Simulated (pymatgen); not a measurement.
# Ca₂Cu₆P₅ seen with X-rays and with neutrons

Ca₂Cu₆P₅ in the tetragonal space group I4/mmm; a = 3.992 Å and c = 24.409 Å (computed by DFT). The two patterns below are simulations from the same structure, for X-rays of 0.9448 Å and neutrons of 1.5402 Å (without magnetic scattering). The axis d doesn’t depend on the wavelength, so lines of the same planes stand at the same place.

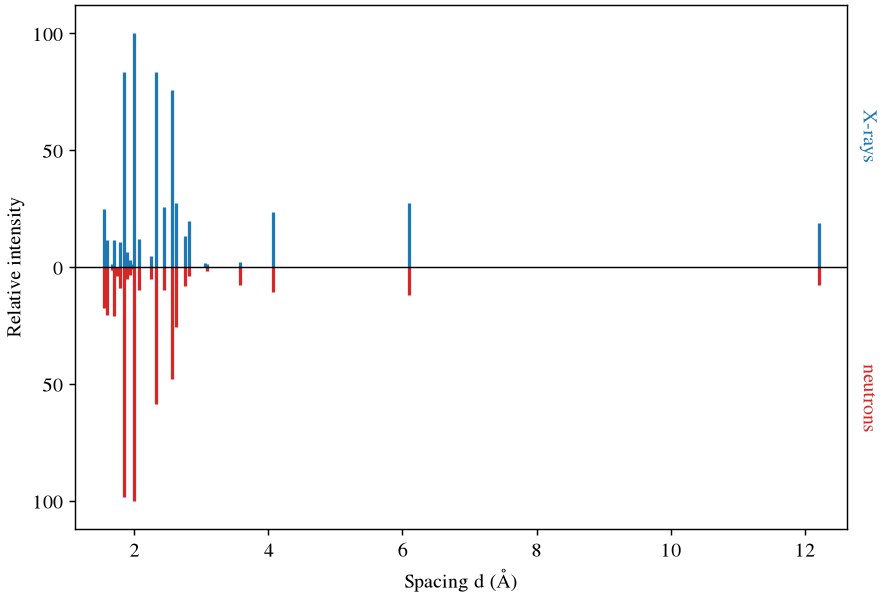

(200), at d = 1.996 Å, is the strongest line with both in the range shown. (114) goes from 76 % with X-rays to 48 % with neutrons. X-rays scatter from electrons, so Cu with 29 of them outweighs P with 15, and the atoms' scattering falls off towards small d. Neutrons scatter from nuclei, without such a fall-off, and with scattering lengths that have nothing to do with the number of electrons: 7.7 fm for Cu, 4.7 fm for Ca and 5.1 fm for P. Both patterns are scaled to their strongest line in the range shown, and some weak lines are left out.

Wall times of the underlying runs (pymatgen, Ca2Cu6P5), all on 1 thread of Arm Neoverse V2, shared host:

| run | wall time |
| --- | --- |
| X-ray powder pattern | 1.1 s |
| neutron powder pattern | 1.1 s |
